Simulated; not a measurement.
# Valence spectra of HgBr₂ from ultraviolet to X-rays

HgBr₂, orthorhombic, space group Cmc2₁ (No. 36); a = 4.628 Å, b = 6.802 Å and c = 12.476 Å. An r²SCAN calculation by the program (a plane-wave cutoff of 500 eV and 8 × 8 × 4 k-points); the density of states was taken on 10 × 10 × 4 k-points. Each shell's density of states is weighted with its atomic cross section and its angular factor (linearly polarised light, analyser at 0°) and broadened (Gaussian of 0.2 eV, Lorentzian of 0.05 eV growing by 0.08 eV per eV of depth).

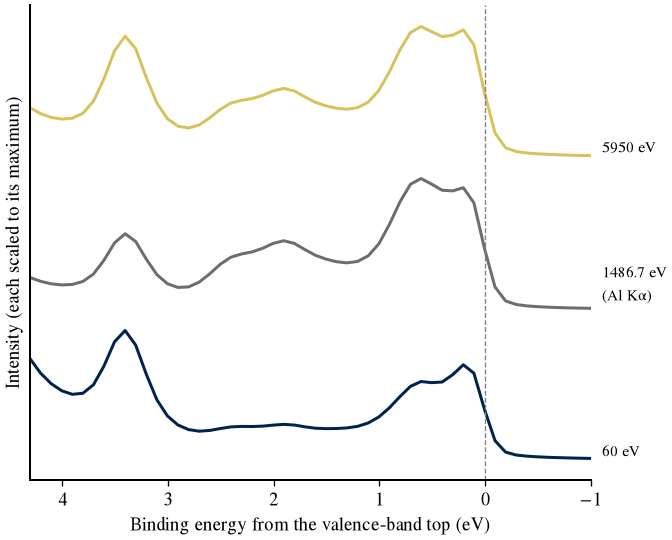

Shares of the plotted intensity:

```
    photon energy  Hg 5d (%)  Br 4p (%)  Hg 6s (%)
            60 eV         83         16          0
1486.7 eV (Al Kα)         24         72          2
          5950 eV         32         57          7
```

The strongest peak in the plot lies at 3.4 eV for 60 eV photons and at 0.6 eV for 1486.7 eV photons. Br 4p gives 16 % of the plotted intensity at 60 eV and 57 % at 5950 eV. Other strong lines lie outside the plot: Hg 5d at 5.3 eV and Br 4s at 14.0 eV (with 5950 eV photons). Measured levels of such inner shells lie deeper. Spin–orbit coupling, left out here, splits the Hg 5d line. With the lifetime broadening chosen here, their tails reach into the plot and count in the shares.

Measured spectra hold satellites and a background too, and their peaks are shifted by self-energy effects. Spin–orbit coupling is left out; it splits the Hg 5d level in two, over 1 eV apart.

Run time: 1.9 min on 2 threads of Arm Neoverse V1, shared host (SCF, fields at the nuclei and DOS, r2SCAN, HgBr2, 6 atoms, k-mesh 8×8×4, cutoff 500 eV, dense mesh 10×10×4).
